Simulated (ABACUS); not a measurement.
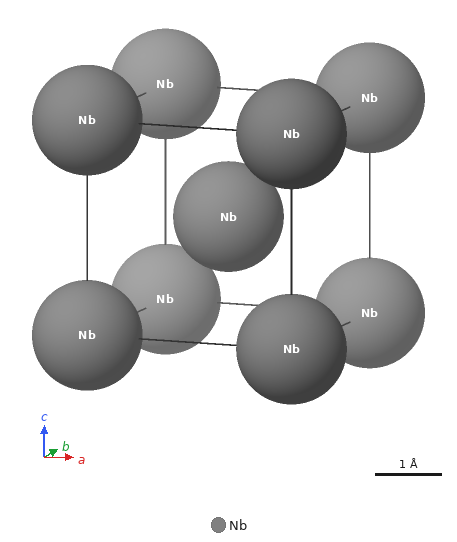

The structure (spheres-only view of the cell 2 times as large as that of the calculation, set on its symmetry axes, seen slightly off an axis).

Band-structure run, with input and output: Nb

System: Nb (1 atom in the cell).
Method: Kohn-Sham DFT of a periodic cell, HCTH407, unnamed-code NC PBE, no spin polarisation (ABACUS 3.10.1).

The structure derives from an entry of the Crystallography Open Database. It belongs to a series of runs on one base structure; here: bands on the converged density.

Input file:
```
INPUT_PARAMETERS
suffix              Nb
calculation         nscf
basis_type          pw
pseudo_dir          ./
symmetry            -1
dft_functional      GGA_XC_HCTH_407
ecutwfc             82.0
pseudo_rcut         10
nspin               1
nbands              17
ks_solver           dav
smearing_method     fd
smearing_sigma      0.00367493
scf_thr             1e-08
scf_nmax            100
mixing_type         broyden
mixing_beta         0.7
init_chg            file
pw_diag_thr         1e-07
out_band            1
kpar                4
```

File STRU:
```
ATOMIC_SPECIES
Nb 92.9064 Nb.upf

LATTICE_CONSTANT
1.8897261246

LATTICE_VECTORS
-1.6639500000 1.6639500000 1.6639500000
1.6639500000 -1.6639500000 1.6639500000
1.6639500000 1.6639500000 -1.6639500000

ATOMIC_POSITIONS
Cartesian

Nb
0.0
1
0.0000000000 0.0000000000 0.0000000000 1 1 1
```

File KPT:
```
K_POINTS
8
Line
0.00000000 0.00000000 0.00000000 10 // G
0.50000000 -0.50000000 0.50000000 10 // H
0.00000000 0.00000000 0.50000000 10 // N
0.00000000 0.00000000 0.00000000 10 // G
0.25000000 0.25000000 0.25000000 10 // P
0.50000000 -0.50000000 0.50000000 1 // H
0.25000000 0.25000000 0.25000000 10 // P
0.00000000 0.00000000 0.50000000 1 // N
```

Hardware: 4 threads of AMD EPYC (Zen 5), 16 GiB of memory available, shared host.

Launched with:
```bash
OMP_NUM_THREADS=1 mpirun -np 4 abacus > log
```

Log:
```
ABACUS v3.10.1

               Atomic-orbital Based Ab-initio Computation at UStc

 ------------------------------------------------------------------------------------

 READING GENERAL INFORMATION
                           global_out_dir = OUT.Nb/
                           global_in_card = INPUT
                               pseudo_dir = ./
                              orbital_dir =
                                    DSIZE = 4
                                    GSIZE = 1

 READING UNITCELL INFORMATION
                                    ntype = 1
                  lattice constant (Bohr) = 1.88973
              lattice constant (Angstrom) = 1

 READING ATOM TYPE 1
                               atom label = Nb
                      L=0, number of zeta = 1
                      L=1, number of zeta = 1
                      L=2, number of zeta = 1
             number of atom for this type = 1

                        TOTAL ATOM NUMBER = 1
CARTESIAN COORDINATES ( UNIT =       1.889726124600 Bohr ).
    atom                   x                   y                   z     mag                  vx                  vy                  vz
tauc_Nb1            0.0000000000        0.0000000000        0.0000000000  0.0000        0.0000000000        0.0000000000        0.0000000000

                          Volume (Bohr^3) = 124.359
                             Volume (A^3) = 18.4281

 Lattice vectors: (Cartesian coordinate: in unit of a_0)
             -1.66395            +1.66395            +1.66395
             +1.66395            -1.66395            +1.66395
             +1.66395            +1.66395            -1.66395
 Reciprocal vectors: (Cartesian coordinate: in unit of 2 pi/a_0)
                   +0            +0.30049            +0.30049
             +0.30049                  +0            +0.30049
             +0.30049            +0.30049                  +0
 The esolver type has been set to : ksdft_pw

                PAO radial cut off (Bohr) = 10

 Read in pseudopotential file is Nb.upf
                     pseudopotential type = NC
          exchange-correlation functional = PBE
                 nonlocal core correction = 1
                        valence electrons = 13
                                     lmax = 3
                           number of zeta = 4
                     number of projectors = 7
                           L of projector = 0
                           L of projector = 0
                           L of projector = 1
                           L of projector = 1
                           L of projector = 2
                           L of projector = 2
                           L of projector = 3
 XC functional updated to : GGA_XC_HCTH_407
          exchange-correlation functional = GGA_XC_HCTH_407
     initial pseudo atomic orbital number = 10

 SETUP THE ELECTRONS NUMBER
            electron number of element Nb = 13
      total electron number of element Nb = 13
            AUTOSET number of electrons:  = 13
                           occupied bands = 7
                                   NBANDS = 17
                                   NLOCAL = 9

%%%%%%%%%%%%%%%%%%%%%%%%%%%%%%%%%%%%%%%%%%%%%%%%%%%%%%%%%%%%%%%%%%%%%%%%%%%%%%%%%%%%%%%%%%%%%%%%%%%%%%%%%%
 Warning: the number of valence electrons in pseudopotential > 5 for Nb: [Kr] 4d4 5s1
 Pseudopotentials with additional electrons can yield (more) accurate outcomes, but may be less efficient.
 If you're confident that your chosen pseudopotential is appropriate, you can safely ignore this warning.
%%%%%%%%%%%%%%%%%%%%%%%%%%%%%%%%%%%%%%%%%%%%%%%%%%%%%%%%%%%%%%%%%%%%%%%%%%%%%%%%%%%%%%%%%%%%%%%%%%%%%%%%%%

 SETUP THE PLANE WAVE BASIS
 energy cutoff for charge/potential (unit:Ry) = 328
            fft grid for charge/potential = [ 32, 32, 32 ]
                        fft grid division = [ 1, 1, 1 ]
        big fft grid for charge/potential = [ 32, 32, 32 ]
                                     nbxx = 32768
                                     nrxx = 32768

 SETUP PLANE WAVES FOR CHARGE/POTENTIAL
                    number of plane waves = 12527
                         number of sticks = 731

 PARALLEL PW FOR CHARGE/POTENTIAL
     PROC   COLUMNS(POT)             PW
        1            731          12527
 --------------- sum -------------------
        1            731          12527
                            number of |g| = 153
                                  max |g| = 29.6165
                                  min |g| = 0

----------- Double Check Mixing Parameters Begin ------------
mixing_type: broyden
mixing_beta: 0.7
mixing_gg0: 1
mixing_gg0_min: 0.1
mixing_ndim: 8
----------- Double Check Mixing Parameters End ------------

 SETUP K-POINTS
                                    nspin = 1
                                   nkstot = 62
K-POINTS DIRECT COORDINATES
 KPOINTS    DIRECT_X    DIRECT_Y    DIRECT_Z  WEIGHT
       1  0.00000000  0.00000000  0.00000000  1.0000
       2  0.05000000 -0.05000000  0.05000000  1.0000
       3  0.10000000 -0.10000000  0.10000000  1.0000
       4  0.15000000 -0.15000000  0.15000000  1.0000
       5  0.20000000 -0.20000000  0.20000000  1.0000
       6  0.25000000 -0.25000000  0.25000000  1.0000
       7  0.30000000 -0.30000000  0.30000000  1.0000
       8  0.35000000 -0.35000000  0.35000000  1.0000
       9  0.40000000 -0.40000000  0.40000000  1.0000
      10  0.45000000 -0.45000000  0.45000000  1.0000
      11  0.50000000 -0.50000000  0.50000000  1.0000
      12  0.45000000 -0.45000000  0.50000000  1.0000
      13  0.40000000 -0.40000000  0.50000000  1.0000
      14  0.35000000 -0.35000000  0.50000000  1.0000
      15  0.30000000 -0.30000000  0.50000000  1.0000
      16  0.25000000 -0.25000000  0.50000000  1.0000
      17  0.20000000 -0.20000000  0.50000000  1.0000
      18  0.15000000 -0.15000000  0.50000000  1.0000
      19  0.10000000 -0.10000000  0.50000000  1.0000
      20  0.05000000 -0.05000000  0.50000000  1.0000
      21  0.00000000  0.00000000  0.50000000  1.0000
      22  0.00000000  0.00000000  0.45000000  1.0000
      23  0.00000000  0.00000000  0.40000000  1.0000
      24  0.00000000  0.00000000  0.35000000  1.0000
      25  0.00000000  0.00000000  0.30000000  1.0000
      26  0.00000000  0.00000000  0.25000000  1.0000
      27  0.00000000  0.00000000  0.20000000  1.0000
      28  0.00000000  0.00000000  0.15000000  1.0000
      29  0.00000000  0.00000000  0.10000000  1.0000
      30  0.00000000  0.00000000  0.05000000  1.0000
[... 32 further k points ...]

           k-point number in this process = 16
       minimum distributed K point number = 15

[... K-POINTS CARTESIAN COORDINATES: 16 rows ...]

[... K-POINTS DIRECT COORDINATES: 16 rows ...]

 SETUP PLANE WAVES FOR WAVE FUNCTIONS
     energy cutoff for wavefunc (unit:Ry) = 82
              fft grid for wave functions = [ 32, 32, 32 ]
                    number of plane waves = 2123
                         number of sticks = 221

 PARALLEL PW FOR WAVE FUNCTIONS
     PROC   COLUMNS(POT)             PW
        1            221           2123
 --------------- sum -------------------
        1            221           2123

 SETUP NONLOCAL PSEUDOPOTENTIALS IN PLANE WAVE BASIS
 Nb non-local projectors:
 projector 1 L=0
 projector 2 L=0
 projector 3 L=1
 projector 4 L=1
 projector 5 L=2
 projector 6 L=2
 projector 7 L=3
      TOTAL NUMBER OF NONLOCAL PROJECTORS = 25

 Init Non-Local PseudoPotential table :
 Init Non-Local-Pseudopotential done.

                                     npwx = 1572

 Make real space PAO into reciprocal space.
       max mesh points in Pseudopotential = 1001
     dq(describe PAO in reciprocal space) = 0.01
                                    max q = 1091

 number of pseudo atomic orbitals for Nb is 4
WARNING: norm of atomic wavefunction # 3 of atomic type Nb is 0.999884, renormalized
WARNING: norm of atomic wavefunction # 4 of atomic type Nb is 0.999301, renormalized

 -------------------------------------------
 NONSELF-CONSISTENT
 -------------------------------------------
                                 init_chg = file
 try to read charge from file
 Read in the charge density: OUT.Nb//Nb-CHARGE-DENSITY.restart

 PW ALGORITHM --------------- ION=   1  ELEC=   1--------------------------------
 k(1/62) Iter steps (avg)=15 threshold=1e-07
 k(2/62) Iter steps (avg)=19 threshold=1e-07
 k(3/62) Iter steps (avg)=14 threshold=1e-07
 k(4/62) Iter steps (avg)=15 threshold=1e-07
 k(5/62) Iter steps (avg)=23 threshold=1e-07
 k(6/62) Iter steps (avg)=15 threshold=1e-07
 k(7/62) Iter steps (avg)=18 threshold=1e-07
 k(8/62) Iter steps (avg)=15 threshold=1e-07
 k(9/62) Iter steps (avg)=16 threshold=1e-07
 k(10/62) Iter steps (avg)=24 threshold=1e-07
 k(11/62) Iter steps (avg)=15 threshold=1e-07
 k(12/62) Iter steps (avg)=28 threshold=1e-07
 k(13/62) Iter steps (avg)=22 threshold=1e-07
 k(14/62) Iter steps (avg)=18 threshold=1e-07
 k(15/62) Iter steps (avg)=16 threshold=1e-07
 k(16/62) Iter steps (avg)=16 threshold=1e-07
[... levels at 16 k points of this process ...]

 Density error is 0.00000000000
                          Error Threshold = 1.00000000000e-07
----------------------------------------------------------
     Energy           Rydberg                 eV
----------------------------------------------------------
 E_KohnSham     -133.8722342294      -1821.4251895103
 E_KS(sigma->0) -133.8714260401      -1821.4141935311
 E_Harris       -133.8722342294      -1821.4251895103
 E_band         -5.8895798990        -80.1318454522
 E_one_elec     -16.4681387999       -224.0605231333
 E_Hartree      15.3025459966        208.2018194608
 E_xc           -34.9075853030       -474.9420635417
 E_Ewald        -97.7974397446       -1330.6024303378
 E_entropy(-TS) -0.0016163786        -0.0219919584
 E_descf        0.0000000000         0.0000000000
 E_exx          0.0000000000         0.0000000000
 E_Fermi        1.2904800615         17.5578819914
----------------------------------------------------------

 charge density convergence is achieved
 final etot is -1821.4251895 eV
 EFERMI = 17.557881991 eV

 STATE ENERGY(eV) AND OCCUPATIONS    NSPIN == 1
 1/16 kpoint (Cartesian) = 0.0000 0.0000 0.0000 (1553 pws)
       1       -37.7102      0.0322581
       2       -12.9825      0.0322581
       3       -12.9825      0.0322581
       4       -12.9825      0.0322581
       5        11.1390      0.0322581
       6        17.5705      0.0141097
       7        17.5705      0.0141097
       8        17.5705      0.0141093
       9        20.2232    2.27912e-25
      10        20.2232    2.27912e-25
      11        31.0513        0.00000
      12        31.0513        0.00000
      13        31.0513        0.00000
      14        41.0978        0.00000
      15        41.0978        0.00000
      16        44.8071        0.00000
      17        44.8071        0.00000

 2/16 kpoint (Cartesian) = 0.0000 0.030049 0.0000 (1533 pws)
       1       -37.6999      0.0322581
       2       -13.0267      0.0322581
       3       -13.0017      0.0322581
       4       -13.0017      0.0322581
       5        11.3368      0.0322581
       6        17.5450      0.0181989
       7        17.5450      0.0181989
       8        17.6587     0.00379022
       9        19.9229    9.25465e-23
      10        20.3279    2.81010e-26
      11        31.3115        0.00000
      12        31.3929        0.00000
      13        31.3929        0.00000
      14        39.2283        0.00000
      15        41.4489        0.00000
      16        44.6166        0.00000
      17        44.6166        0.00000

 3/16 kpoint (Cartesian) = 0.0000 0.060098 0.0000 (1537 pws)
       1       -37.6705      0.0322581
       2       -13.1471      0.0322581
       3       -13.0580      0.0322581
       4       -13.0580      0.0322581
       5        11.8992      0.0322581
       6        17.5038      0.0240858
       7        17.5038      0.0240858
       8        17.9203    2.29459e-05
       9        19.1413    5.69008e-16
      10        20.6202    8.12564e-29
      11        31.9661        0.00000
      12        32.3567        0.00000
      13        32.3567        0.00000
      14        36.3355        0.00000
      15        42.5004        0.00000
      16        43.8152        0.00000
      17        43.8152        0.00000

 4/16 kpoint (Cartesian) = 0.0000 0.090147 0.0000 (1549 pws)
       1       -37.6257      0.0322581
       2       -13.3126      0.0322581
       3       -13.1464      0.0322581
       4       -13.1464      0.0322581
       5        12.7320      0.0322581
       6        17.5282      0.0207751
       7        17.5282      0.0207751
       8        18.1112    5.04175e-07
       9        18.3453    4.66788e-09
      10        21.0267    2.39238e-32
      11        32.7841        0.00000
      12        33.7451        0.00000
      13        33.7451        0.00000
      14        33.7583        0.00000
      15        42.2593        0.00000
      16        42.2593        0.00000
      17        44.2256        0.00000

 5/16 kpoint (Cartesian) = 0.0000 0.12020 0.0000 (1545 pws)
       1       -37.5712      0.0322581
       2       -13.4852      0.0322581
       3       -13.2593      0.0322581
       4       -13.2593      0.0322581
       5        13.6694      0.0322581
       6        17.0229      0.0322573
       7        17.7012     0.00173612
       8        17.7012     0.00173612
       9        18.9157    5.18233e-14
      10        21.4199    9.20141e-36
      11        31.9600        0.00000
      12        33.6115        0.00000
      13        35.0133        0.00000
      14        35.0133        0.00000
      15        40.7562        0.00000
      16        40.7562        0.00000
      17        45.8454        0.00000

 6/16 kpoint (Cartesian) = 0.0000 0.15024 0.0000 (1541 pws)
       1       -37.5133      0.0322581
       2       -13.6322      0.0322581
       3       -13.3861      0.0322581
       4       -13.3861      0.0322581
       5        14.4496      0.0322581
       6        15.9951      0.0322581
       7        18.0826    8.93011e-07
       8        18.0826    8.93011e-07
       9        19.6023    5.63416e-20
      10        21.7316    1.80378e-38
      11        31.2771        0.00000
      12        34.3876        0.00000
      13        34.7672        0.00000
      14        34.7672        0.00000
      15        40.9751        0.00000
      16        40.9751        0.00000
      17        44.2435        0.00000

[... levels at 10 further k points ...]

 --------------------------------------------
 !FINAL_ETOT_IS -1821.425189510342 eV
 --------------------------------------------

 Output bands in file: OUT.Nb/BANDS_1.dat
```

Standard output:
```
ABACUS v3.10.1

               Atomic-orbital Based Ab-initio Computation at UStc

 dft_functional readin is: GGA_XC_HCTH_407
 dft_functional in pseudopot file is: PBE
 Please make sure this is what you need

%%%%%%%%%%%%%%%%%%%%%%%%%%%%%%%%%%%%%%%%%%%%%%%%%%%%%%%%%%%%%%%%%%%%%%%%%%%%%%%%%%%%%%%%%%%%%%%%%%%%%%%%%
 Warning: the number of valence electrons in pseudopotential > 5 for Nb: [Kr] 4d4 5s1
 Pseudopotentials with additional electrons can yield (more) accurate outcomes, but may be less efficient.
 If you're confident that your chosen pseudopotential is appropriate, you can safely ignore this warning.
%%%%%%%%%%%%%%%%%%%%%%%%%%%%%%%%%%%%%%%%%%%%%%%%%%%%%%%%%%%%%%%%%%%%%%%%%%%%%%%%%%%%%%%%%%%%%%%%%%%%%%%%%

 UNIFORM GRID DIM        : 32 * 32 * 32
 UNIFORM GRID DIM(BIG)   : 32 * 32 * 32
func,idGGA_XC_HCTH_407 164
 ---------------------------------------------------------
 ---------------------------------------------------------
 SPIN    KPOINTS         PROCESSORS  THREADS
 1       62              4           4
 ---------------------------------------------------------
 Use plane wave basis
 ---------------------------------------------------------
 ELEMENT NATOM       XC
 Nb      1
 ---------------------------------------------------------
 Initial plane wave basis and FFT box
 ---------------------------------------------------------
 -------------------------------------------
 NONSELF-CONSISTENT :
 -------------------------------------------
 START CHARGE      : file
 ITER       ETOT/eV          EDIFF/eV         DRHO     TIME/s
 DA1     -1.82142519e+03   0.00000000e+00   0.0000e+00   0.94
```

Key numbers:

| quantity | value |
| --- | --- |
| outcome | converged |
| space group (tolerance 0.01 Å) | Im-3m (229) |
| electrons treated | 13 |
| Fermi energy of the self-consistent step | 17.092 eV |
| wall time | 1.2 s (CPU time 4.6 s) |
| peak memory | 0.36 GiB |
